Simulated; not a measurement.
# Cs₃Bi: density of states by element and shell

Cs₃Bi in the cubic space group Fm3̄m; a = 9.393 Å. Calculated with the r²SCAN functional (a plane-wave cutoff of 500 eV and 6 × 6 × 6 k-points); the density of states was taken on 8 × 8 × 8 k-points. Zero is the top of the valence band. Bands go on below the plot. Much of the empty weight without a curve is what the projection leaves unassigned; part of that should be Cs 5d, which it lacks.

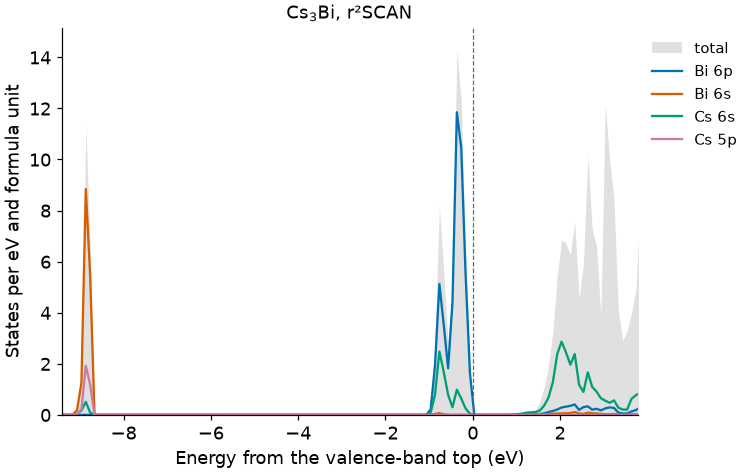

At the top of the valence band, within 1 eV of its edge, the states are mostly Bi 6p (78 %) with Cs 6s (13 %). The gap is 0.8 eV wide. The highest peak of filled states in the plot, at about −0.4 eV, is mostly Bi 6p (83 %).

r²SCAN as a rule gives too small a gap. Spin–orbit coupling is left out. It splits the 6p states of Bi by over 1 eV, which narrows such gaps, often by several tenths of an eV. The Cs 5p level splits in two as well. The structure is taken as given: this run doesn't tell whether it is the form that the compound takes at room conditions.

The run (SCF, states at listed k-points, bands and DOS, r2SCAN, Cs3Bi, 4 atoms, k-mesh 6×6×6, cutoff 500 eV, dense mesh 8×8×8) took 20 s on 4 threads of Intel Xeon Platinum 8259CL at 2.50GHz (Skylake/Cascade Lake), shared host.
